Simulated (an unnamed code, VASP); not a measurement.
# HfS3 in two plane-wave programs, part 2 of 3

One calculation is typed for both programs; each brings its own data sets and cutoff. How far apart do they land?

VASP 6.6.1 and the unnamed code.

So far: The structure; the unnamed code: band structure, PBE; VASP: band structure, PBE.

## Step 4: Side by side

Known differences besides the PAW data sets themselves: the data sets hold 88 valence electrons in the unnamed code (default PAW (the set named soft_2) files) and 56 in VASP; the cutoff is 420 eV in the unnamed code and 350 eV in VASP. Total energies have different zeros and are not compared.

Both answers:

```tsv
quantity	unnamed code	VASP	difference
pressure (GPa)	3.67	2.94	+0.72
gap over the path points (eV)	1.128	1.138	-0.010
```

Forces (eV/Å; atoms numbered as in POSCAR):

```tsv
atom	unnamed code x, y, z	VASP x, y, z
Hf1	0.000, 0.000, 0.059	0.000, 0.000, 0.051
Hf2	0.000, 0.000, -0.059	0.000, 0.000, -0.051
S3	-0.390, 0.000, -0.343	-0.229, 0.000, -0.298
S4	0.390, 0.000, 0.343	0.229, 0.000, 0.298
S5	0.002, 0.000, 0.188	0.001, 0.000, 0.154
S6	-0.002, 0.000, -0.188	-0.001, 0.000, -0.154
S7	-0.402, 0.000, 0.363	-0.241, 0.000, 0.319
S8	0.402, 0.000, -0.363	0.241, 0.000, -0.319
```

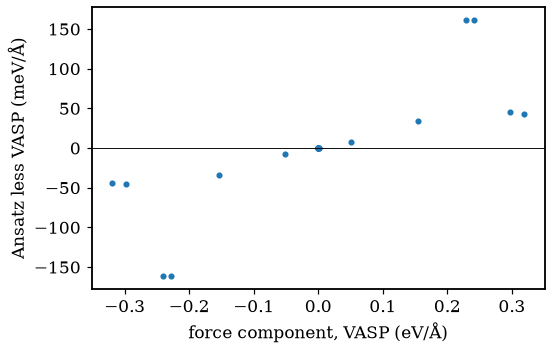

Difference of the force components against their size.

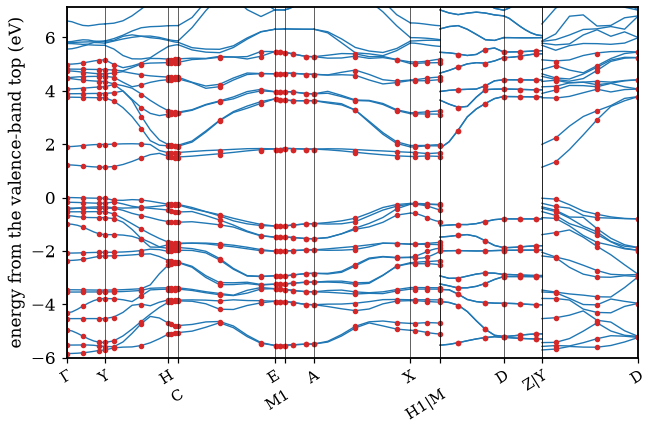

Bands from VASP (lines) and levels from the unnamed code (dots). Dots without a line are higher empty bands that the VASP plot leaves out.

Levels at points of the path, from each program's valence-band top (eV; 4 filled, then empty):

```tsv
k (reciprocal lattice)	unnamed code	VASP
0.000 0.000 0.000	-0.43 -0.40 -0.18 0.00 1.22 1.90 3.76	-0.43 -0.39 -0.18 0.00 1.23 1.91 3.76
0.000 0.000 0.214	-0.40 -0.38 -0.19 -0.01 1.18 1.94 3.75	-0.40 -0.38 -0.19 -0.01 1.18 1.95 3.75
0.000 0.000 0.429	-0.41 -0.35 -0.21 -0.03 1.13 1.98 3.73	-0.40 -0.35 -0.21 -0.03 1.14 1.99 3.74
0.000 0.000 0.500	-0.41 -0.35 -0.22 -0.03 1.13 1.99 3.73	-0.40 -0.35 -0.21 -0.03 1.14 1.99 3.74
-0.067 0.000 0.516	-0.40 -0.38 -0.17 -0.10 1.15 1.99 3.61	-0.40 -0.38 -0.17 -0.10 1.16 2.00 3.61
-0.269 0.000 0.563	-0.68 -0.37 -0.37 -0.09 1.48 2.00 2.58	-0.68 -0.37 -0.37 -0.09 1.49 2.01 2.60
-0.471 0.000 0.611	-0.91 -0.47 -0.28 -0.25 1.51 1.66 1.93	-0.90 -0.47 -0.28 -0.25 1.54 1.68 1.94
-0.480 0.000 0.579	-0.92 -0.50 -0.28 -0.26 1.50 1.66 1.92	-0.92 -0.50 -0.28 -0.26 1.53 1.68 1.93
-0.492 0.000 0.532	-0.93 -0.54 -0.28 -0.26 1.49 1.66 1.91	-0.92 -0.53 -0.28 -0.26 1.52 1.69 1.93
-0.500 0.000 0.500	-0.93 -0.54 -0.28 -0.26 1.49 1.66 1.91	-0.92 -0.54 -0.28 -0.26 1.52 1.69 1.93
```

The forces differ by 69 meV/Å r.m.s., which is 41.8 % of the r.m.s. force of 0.17 eV/Å (both taken over all components). Among the levels compared (up to four filled and three empty ones at each point), filled levels agree within 16 meV and empty ones within 37 meV.

## Step 5: What moves the difference

The difference is large enough to ask for its cause, so further runs change the set-up of one program at a time, as the table lists.

```tsv
run	r.m.s. force difference (meV/Å)
as above	69
The unnamed code's larger PAW set (cutoff 620 eV)	70
norm-conserving potentials (cutoff 1143 eV)	61
```

Wall times of the further runs, in the table's order: the unnamed code 21 s and the unnamed code 51 s, on 4 threads of Arm Neoverse V1, shared host.

## Step 6: unnamed code: band structure, r2SCAN

Levels along a path test the potential and the projectors away from the mesh points.

Contents of input.yaml:

```yaml
crystal:
  lattice:
    - [5.1340115123, 0.0, 0.0]
    - [0.0, 3.59888445, 0.0]
    - [-1.205881944, 0.0, 9.0894540011]
  atoms:
    - { symbol: Hf, position: [0.7150253671, 0.25, 0.3522013354] }
    - { symbol: Hf, position: [0.2849746329, 0.75, 0.6477986646] }
    - { symbol: S, position: [0.4741911717, 0.75, 0.1847290075] }
    - { symbol: S, position: [0.5258088283, 0.25, 0.8152709925] }
    - { symbol: S, position: [0.7624604612, 0.75, 0.5531895672] }
    - { symbol: S, position: [0.2375395388, 0.25, 0.4468104328] }
    - { symbol: S, position: [0.1215191393, 0.25, 0.8141795028] }
    - { symbol: S, position: [0.8784808607, 0.75, 0.1858204972] }
hamiltonian:
  xc: r2scan
  pseudopotentials: { kind: paw }
kpoints:
  mp_grid: { grid: [4, 6, 4] }
  band_path:
    path:
      - [0.0, 0.0, 0.0]
      - [0.0, 0.0, 0.21429]
      - [0.0, 0.0, 0.42857]
      - [0.0, 0.0, 0.5]
      - [-0.06733, 0.0, 0.51582]
      - [-0.26933, 0.0, 0.56326]
      - [-0.47133, 0.0, 0.61071]
      - [-0.47952, 0.0, 0.57908]
      - [-0.49181, 0.0, 0.53163]
      - [-0.5, 0.0, 0.5]
      - [-0.5, 0.21429, 0.5]
      - [-0.5, 0.42857, 0.5]
      - [-0.5041, 0.5, 0.48418]
      - [-0.51638, 0.5, 0.43674]
      - [-0.52867, 0.5, 0.38929]
      - [-0.52048, 0.5, 0.27807]
      - [-0.50819, 0.5, 0.11123]
      - [-0.5, 0.5, 0.0]
      - [-0.5, 0.28571, 0.0]
      - [-0.5, 0.07143, 0.0]
      - [-0.5041, 0.0, 0.05561]
      - [-0.51638, 0.0, 0.22245]
      - [-0.52867, 0.0, 0.38929]
      - [-0.33667, 0.5, 0.57908]
      - [-0.13467, 0.5, 0.53163]
      - [0.0, 0.5, 0.5]
      - [0.0, 0.5, 0.28571]
      - [0.0, 0.5, 0.07143]
      - [0.0, 0.07143, 0.5]
      - [0.0, 0.28571, 0.5]
      - [0.0, 0.5, 0.5]
    npoints: 1
scf:
  occupations: { method: gaussian, width: 0.03 }
  n_extra_bands: 10
output:
  forces: true
  stress: true
  eigenvalues: true
```

On the command line:

```
dft run input.yaml --threads 4 --pin off --max-ram 9216MiB --backend cpu --events-out ev --progress --plain --runs-dir out
```

Numbers of over 12 decimals in the logs are rounded to 6 here.

Log:

```text
[...]
Crystal: 8 atoms, lattice volume = 167.943 Å³
Basis set: ecut = 500 eV, 4285 PW (Γ), exchange–correlation on 160×108×288 points (64 copies of the dense FFT grid, shifted against one another)
Bands: 54, of which v1, the nominal top of the filled ones, is band 44 counted from 1 (43 counted from 0)
Symmetry: 4 space group operations
[...]
k-points: 40 of 96
[...]
k-point 0: bands = [... 40 lower, 8.0867, 8.1138, 8.2824, 8.5014, 10.0762, 10.7589, 12.5878, 12.7131, ... 6 higher]
  k-point 1: bands = [... 40 lower, 8.1101, 8.1507, 8.2635, 8.4829, 10.0242, 10.8160, 12.5762, 12.7196, ... 6 higher]
  k-point 2: bands = [... 40 lower, 8.1052, 8.1745, 8.2449, 8.4713, 9.9861, 10.8587, 12.5651, 12.7260, ... 6 higher]
  k-point 39: bands = [... 40 lower, 6.9654, 6.9654, 7.4180, 7.4180, 10.6070, 10.6070, 12.5314, 12.5314, ... 6 higher]
[key lines of the parts left out:]
SCF converged after 8 iterations
Free energy (F): -36911.935266 eV
Fermi energy:    9.243746 eV
P = ⅓ Tr σ = 2.4554 GPa (24.554 kbar)
```

It took 18 s on 4 threads of Arm Neoverse V1, shared host; peak memory 1 GiB; 72 s of CPU time.

## Step 7: VASP: band structure, r2SCAN

The same cell, functional, mesh and smearing now go to VASP, with its own data sets and cutoff.

Contents of INCAR:

```
SYSTEM = HfS3
PREC = Accurate
ENCUT = 350
EDIFF = 1E-06
NELM = 100
ISMEAR = 0
SIGMA = 0.03
LREAL = .FALSE.
ALGO = Normal
METAGGA = R2SCAN
LASPH = .TRUE.
NBANDS = 48
LORBIT = 11
LWAVE = .FALSE.
LCHARG = .FALSE.
KPAR = 8
```

Contents of POSCAR:

```
HfS3
1.0
    5.1340115123      0.0000000000      0.0000000000
    0.0000000000      3.5988844500      0.0000000000
   -1.2058819440      0.0000000000      9.0894540011
Hf S
2 6
Direct
    0.7150253671      0.2500000000      0.3522013354
    0.2849746329      0.7500000000      0.6477986646
    0.4741911717      0.7500000000      0.1847290075
    0.5258088283      0.2500000000      0.8152709925
    0.7624604612      0.7500000000      0.5531895672
    0.2375395388      0.2500000000      0.4468104328
    0.1215191393      0.2500000000      0.8141795028
    0.8784808607      0.7500000000      0.1858204972
```

Contents of KPOINTS:

```
Automatic mesh
0
Gamma
4 6 4
0 0 0
```

Contents of KPOINTS_OPT:

```
Line mode
8
Line-mode
Reciprocal
  0.00000000   0.00000000   0.00000000 GAMMA
  0.00000000   0.00000000   0.50000000 Y

  0.00000000   0.00000000   0.50000000 Y
 -0.47133282   0.00000000   0.61070714 H

 -0.47133282   0.00000000   0.61070714 H
 -0.50000000   0.00000000   0.50000000 C

 -0.50000000   0.00000000   0.50000000 C
 -0.50000000   0.50000000   0.50000000 E

 -0.50000000   0.50000000   0.50000000 E
 -0.52866718   0.50000000   0.38929286 M1

 -0.52866718   0.50000000   0.38929286 M1
 -0.50000000   0.50000000   0.00000000 A

 -0.50000000   0.50000000   0.00000000 A
 -0.50000000   0.00000000   0.00000000 X

 -0.50000000   0.00000000   0.00000000 X
 -0.52866718   0.00000000   0.38929286 H1

 -0.47133282   0.50000000   0.61070714 M
  0.00000000   0.50000000   0.50000000 D

  0.00000000   0.50000000   0.50000000 D
  0.00000000   0.50000000   0.00000000 Z

  0.00000000   0.00000000   0.50000000 Y
  0.00000000   0.50000000   0.50000000 D
```

Potentials, in the order of the species: Hf_pv and S (PBE family, release 64).

On the command line:

```
mpirun -np 8 vasp_std
```

Log:

```text
[banner, memory and clock lines left out]
running    8 mpi-ranks, on    1 nodes
[...]
[... a notice as in an earlier step ...]

|                                                                             |
|               ----> ADVICE to this user running VASP <----                  |
|                                                                             |
|     You enforced a specific xc type in the INCAR file but a different       |
|     [... a line on the potential file left out ...]
|     I HOPE YOU KNOW WHAT YOU ARE DOING!                                     |
|                                                                             |

 LDA part: xc-table for (None), standard interpolation
 POSCAR, INCAR and KPOINTS ok, starting setup
[...]
entering main loop
       N       E                     dE             d eps       ncg     rms          rms(c)
DAV:   1     0.134573889952E+03    0.13457E+03   -0.21738E+04  4016   0.793E+02
DAV:   2    -0.146670271829E+03   -0.28124E+03   -0.26748E+03  4832   0.216E+02
[...]
1 F= -.14943815E+03 E0= -.14943815E+03  d E =-.396106E-12
 Start KPOINTS_OPT (optional k-point list driver)
k-point batch [1-40\88]
       N       E                     dE             ncg
DAV:   1    -0.466012085081E+04   -0.37830E+05     4088
DAV:   2    -0.159700849832E+05   -0.11310E+05     4824
DAV:   3    -0.166638217967E+05   -0.69374E+03     4808
DAV:   4    -0.166764439832E+05   -0.12622E+02     4832
DAV:   5    -0.166767697900E+05   -0.32581E+00     5008
DAV:   6    -0.166767807547E+05   -0.10965E-01     4952
DAV:   7    -0.166767812005E+05   -0.44574E-03     5128
DAV:   8    -0.166767812182E+05   -0.17800E-04     4552
DAV:   9    -0.166767812191E+05   -0.80588E-06     3384
[...]
k-point batch [81-88\88]
       N       E                     dE             ncg
DAV:   1     0.381805193721E+05   -0.73863E+04      824
DAV:   2     0.359466943951E+05   -0.22338E+04      960
DAV:   3     0.358126196232E+05   -0.13407E+03      960
DAV:   4     0.358102244907E+05   -0.23951E+01      984
DAV:   5     0.358101701135E+05   -0.54377E-01     1008
DAV:   6     0.358101682550E+05   -0.18585E-02     1008
DAV:   7     0.358101681786E+05   -0.76366E-04      992
DAV:   8     0.358101681748E+05   -0.38630E-05      976
DAV:   9     0.358101681746E+05   -0.17602E-06      648
```

Parts of OUTCAR (step 7):

```text
  Total        0.7563035      1.3616043      2.9076957      0.0000000      0.0000000     -0.0318271
  in kB        7.2151302     12.9896949     27.7393960      0.0000000      0.0000000     -0.3036303
  external PRESSURE =      15.9814070 kB  Pullay stress =       0.0000000 kB

 POSITION                                       TOTAL-FORCE (eV/Angst)
 -----------------------------------------------------------------------------------
      3.24624      0.89972      3.20132         0.000359     -0.000000      0.001406
      0.68189      2.69916      5.88814        -0.000359     -0.000000     -0.001406
      2.21174      2.69916      1.67909         0.054502     -0.000000     -0.270217
      1.71639      0.89972      7.41037        -0.054502     -0.000000      0.270217
      3.24740      2.69916      5.02819        -0.000381     -0.000000      0.022456
      0.68073      0.89972      4.06126         0.000381     -0.000000     -0.022456
     -0.35792      0.89972      7.40045         0.048606      0.000000      0.291503
      4.28605      2.69916      1.68901        -0.048606     -0.000000     -0.291503
 -----------------------------------------------------------------------------------
    total drift:                               -0.000000      0.000000      0.000000

  FREE ENERGIE OF THE ION-ELECTRON SYSTEM (eV)
  ---------------------------------------------------
  free  energy   TOTEN  =      -149.4381486291 eV

  energy  without entropy=     -149.4381486291  energy(sigma->0) =     -149.43814863

[... 2 parts as in an earlier step ...]

[... 1 further part left out ...]
[key lines of the parts left out:]
E-fermi :   3.7391
```

The run ends at a pressure of 1.60 GPa, with forces up to 0.30 eV/Å.

## Step 8: Comparison

What differs besides the data sets and the points named for the pairs above, as far as they apply: VASP keeps PBE cores, the unnamed code makes them for the functional; the cutoff is 500 eV in the unnamed code and 350 eV in VASP. Total energies have different zeros and are not compared.

Both answers:

```tsv
quantity	unnamed code	VASP	difference
pressure (GPa)	2.46	1.60	+0.86
gap over the path points (eV)	1.485	1.498	-0.014
```

Forces (eV/Å; atoms numbered as in POSCAR):

```tsv
atom	unnamed code x, y, z	VASP x, y, z
Hf1	0.000, 0.000, 0.016	0.000, 0.000, 0.001
Hf2	0.000, 0.000, -0.016	0.000, 0.000, -0.001
S3	-0.099, 0.000, -0.330	0.055, 0.000, -0.270
S4	0.099, 0.000, 0.330	-0.055, 0.000, 0.270
S5	0.000, 0.000, 0.076	0.000, 0.000, 0.022
S6	0.000, 0.000, -0.076	0.000, 0.000, -0.022
S7	-0.105, 0.000, 0.350	0.049, 0.000, 0.292
S8	0.105, 0.000, -0.350	-0.049, 0.000, -0.292
```

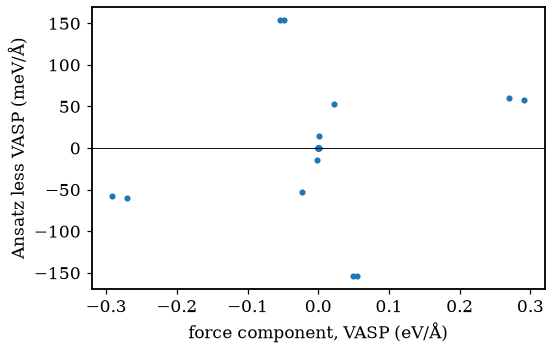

Difference of the force components against their size.

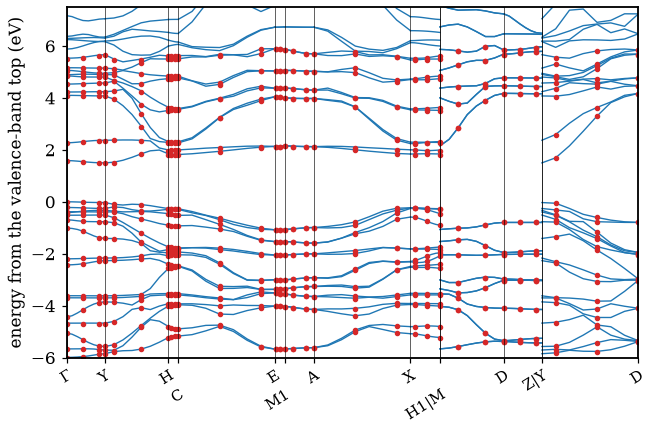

Bands from VASP (lines) and levels from the unnamed code (dots). Dots without a line are higher empty bands that the VASP plot leaves out.

Levels at points of the path, from each program's valence-band top (eV; 4 filled, then empty):

```tsv
k (reciprocal lattice)	unnamed code	VASP
0.000 0.000 0.000	-0.41 -0.39 -0.22 0.00 1.57 2.26 4.09	-0.42 -0.38 -0.22 0.00 1.59 2.27 4.10
0.000 0.000 0.214	-0.39 -0.36 -0.23 -0.01 1.53 2.30 4.08	-0.39 -0.36 -0.23 -0.01 1.54 2.32 4.09
0.000 0.000 0.429	-0.40 -0.33 -0.26 -0.03 1.49 2.35 4.07	-0.39 -0.33 -0.26 -0.03 1.50 2.37 4.08
0.000 0.000 0.500	-0.40 -0.33 -0.26 -0.03 1.49 2.36 4.06	-0.39 -0.33 -0.26 -0.03 1.50 2.37 4.08
-0.067 0.000 0.516	-0.40 -0.36 -0.20 -0.10 1.51 2.36 3.94	-0.39 -0.36 -0.20 -0.10 1.52 2.37 3.95
-0.269 0.000 0.563	-0.66 -0.38 -0.35 -0.11 1.83 2.35 2.89	-0.66 -0.37 -0.35 -0.11 1.85 2.37 2.91
-0.471 0.000 0.611	-0.91 -0.46 -0.29 -0.26 1.82 1.97 2.27	-0.90 -0.46 -0.29 -0.26 1.84 1.99 2.29
-0.480 0.000 0.579	-0.92 -0.49 -0.29 -0.26 1.81 1.98 2.26	-0.92 -0.49 -0.29 -0.27 1.83 2.00 2.28
-0.492 0.000 0.532	-0.93 -0.52 -0.29 -0.27 1.80 1.98 2.26	-0.93 -0.52 -0.29 -0.27 1.82 2.00 2.27
-0.500 0.000 0.500	-0.93 -0.52 -0.29 -0.27 1.80 1.98 2.25	-0.93 -0.52 -0.29 -0.27 1.82 2.00 2.27
```

The forces differ by 69 meV/Å r.m.s., which is 59.1 % of the r.m.s. force of 0.12 eV/Å (both taken over all components). Among the levels compared (up to four filled and three empty ones at each point), filled levels agree within 8 meV and empty ones within 26 meV.

## Step 9: What moves the difference

The difference is large enough to ask for its cause, so further runs change the set-up of one program at a time, as the table lists.

```tsv
run	r.m.s. force difference (meV/Å)
as above	69
cores kept as stored, as VASP does	65
The unnamed code's larger PAW set (cutoff 620 eV)	70
norm-conserving potentials (cutoff 1225 eV)	67
```

Wall times of the further runs, in the table's order: the unnamed code 18 s, the unnamed code 33 s and the unnamed code 99 s, on 4 threads of Arm Neoverse V1, shared host.

## Step 10: VASP: band structure, r2SCAN, spin-orbit coupling

The same path points are solved in both programs, so levels can be compared one by one.

INCAR, as its differences from that of step 7:

```diff
@@ -11,3 +11,8 @@
 LASPH = .TRUE.
-NBANDS = 48
+LNONCOLLINEAR = .TRUE.
+MAGMOM = 0 0 0 0 0 0 0 0 0 0 0 0 0 0 0 0 0 0 0 0 0 0 0 0
+NBANDS = 72
+GGA_COMPAT = .FALSE.
+LSORBIT = .TRUE.
+LMAXMIX = 4
 LORBIT = 11
@@ -15,2 +20,3 @@
 LCHARG = .FALSE.
-KPAR = 8
+KPAR = 4
+NCORE = 2
```

POSCAR is that of step 7.

Contents of KPOINTS:

```
Automatic mesh
0
Gamma
4 6 2
0 0 0
```

KPOINTS_OPT is that of step 7.

On the command line:

```
mpirun -np 8 vasp_ncl
```

Log:

```text
[banner, memory and clock lines left out]
running    8 mpi-ranks, on    1 nodes
[...]
[... a notice as in an earlier step ...]

 LDA part: xc-table for (None), standard interpolation
 POSCAR, INCAR and KPOINTS ok, starting setup
[...]
entering main loop
       N       E                     dE             d eps       ncg     rms          rms(c)
DAV:   1     0.179668568764E+03    0.17967E+03   -0.22288E+04  3728   0.106E+03
DAV:   2    -0.141384912180E+03   -0.32105E+03   -0.30604E+03  4344   0.277E+02
DAV:   3    -0.165000490255E+03   -0.23616E+02   -0.23288E+02  4296   0.680E+01
DAV:   4    -0.165662759578E+03   -0.66227E+00   -0.65869E+00  4368   0.127E+01
[...]
DAV:  14    -0.150697665416E+03   -0.96044E-05   -0.13230E-05  4168   0.181E-02    0.406E-02
DAV:  15    -0.150697661342E+03    0.40742E-05   -0.42754E-06  4064   0.936E-03    0.138E-02
DAV:  16    -0.150697661162E+03    0.17991E-06   -0.28220E-07  2392   0.311E-03
   1 F= -.15069766E+03 E0= -.15069766E+03  d E =-.200906E-23  mag=     0.0000    -0.0000     0.0000
 Start KPOINTS_OPT (optional k-point list driver)
k-point batch [1-24\88]
       N       E                     dE             ncg
DAV:   1    -0.129720141460E+04   -0.11344E+05     3712
DAV:   2    -0.927377428138E+04   -0.79766E+04     4328
DAV:   3    -0.992046288968E+04   -0.64669E+03     4360
DAV:   4    -0.994023102405E+04   -0.19768E+02     4360
[...]
DAV:   8    -0.994103648172E+04   -0.33018E-04     4072
DAV:   9    -0.994103648344E+04   -0.17270E-05     3080
DAV:  10    -0.994103648363E+04   -0.18716E-06     2776
[...]
k-point batch [73-88\88]
       N       E                     dE             ncg
DAV:   1     0.104995388502E+05   -0.18412E+05     2520
DAV:   2     0.539044265801E+04   -0.51091E+04     2880
DAV:   3     0.502871793827E+04   -0.36172E+03     2856
DAV:   4     0.501813435358E+04   -0.10584E+02     3016
DAV:   5     0.501786005184E+04   -0.27430E+00     2856
DAV:   6     0.501784818012E+04   -0.11872E-01     3136
DAV:   7     0.501784786989E+04   -0.31023E-03     2888
DAV:   8     0.501784785669E+04   -0.13207E-04     2744
DAV:   9     0.501784785609E+04   -0.60229E-06     1976
```

From OUTCAR (step 10):

```text
  Total        0.7405423      1.3450099      2.8923086      0.0000000      0.0000000     -0.0309073
  in kB        7.0647682     12.8313849     27.5926030      0.0000000      0.0000000     -0.2948557
  external PRESSURE =      15.8295854 kB  Pullay stress =       0.0000000 kB

 POSITION                                       TOTAL-FORCE (eV/Angst)
 -----------------------------------------------------------------------------------
      3.24624      0.89972      3.20132         0.000250      0.000000      0.003334
      0.68189      2.69916      5.88814        -0.000250      0.000000     -0.003334
      2.21174      2.69916      1.67909         0.059842     -0.000000     -0.271008
      1.71639      0.89972      7.41037        -0.059842      0.000000      0.271008
      3.24740      2.69916      5.02819        -0.000136      0.000000      0.023989
      0.68073      0.89972      4.06126         0.000136      0.000000     -0.023989
     -0.35792      0.89972      7.40045         0.053967     -0.000000      0.292603
      4.28605      2.69916      1.68901        -0.053967      0.000000     -0.292603
 -----------------------------------------------------------------------------------
    total drift:                               -0.000000      0.000000      0.000000

  FREE ENERGIE OF THE ION-ELECTRON SYSTEM (eV)
  ---------------------------------------------------
  free  energy   TOTEN  =      -150.6976611618 eV

  energy  without entropy=     -150.6976611618  energy(sigma->0) =     -150.69766116

 magnetization (x)
# of ion       s       p       d       tot
------------------------------------------
    1        0.000   0.000   0.000   0.000
    2        0.000   0.000   0.000   0.000
    3        0.000   0.000   0.000   0.000
    4        0.000   0.000   0.000   0.000
    5        0.000   0.000   0.000   0.000
    6        0.000   0.000   0.000   0.000
    7        0.000   0.000   0.000   0.000
    8        0.000   0.000   0.000   0.000
--------------------------------------------------
tot          0.000   0.000   0.000   0.000

 magnetization (y)
# of ion       s       p       d       tot
------------------------------------------
    1       -0.000  -0.000   0.000   0.000
    2       -0.000  -0.000   0.000   0.000
    3        0.000   0.000   0.000   0.000
    4        0.000   0.000   0.000   0.000
    5        0.000  -0.000   0.000  -0.000
    6        0.000  -0.000   0.000  -0.000
    7       -0.000  -0.000   0.000  -0.000
    8       -0.000  -0.000   0.000  -0.000
--------------------------------------------------
tot         -0.000  -0.000   0.000   0.000

 magnetization (z)
# of ion       s       p       d       tot
------------------------------------------
    1        0.000   0.000   0.000   0.000
    2        0.000   0.000   0.000   0.000
    3        0.000   0.000   0.000   0.000
    4        0.000   0.000   0.000   0.000
    5        0.000   0.000   0.000   0.000
    6        0.000   0.000   0.000   0.000
    7        0.000   0.000   0.000   0.000
    8        0.000   0.000   0.000   0.000
--------------------------------------------------
tot          0.000   0.000   0.000   0.000

[... 1 part as in an earlier step ...]

[... 2 further parts left out ...]
[key lines of the parts left out:]
E-fermi :   3.8185
```

The run ends at a pressure of 1.58 GPa, with forces up to 0.30 eV/Å.

[end of part 2 of 3]

[Lines on the potential files, build, host, timing and source positions are cut from VASP's logs without a mark.]

[Logs are printed without paths, hosts, clocks, repeated set-up lines and the standing remarks that a program may print on its own settings, such as how far it seeks lower states.]

[Hosts, paths, dates, database ids (printed as entryN), source tags and the programs' standing remarks are cut or masked in the printed files.]
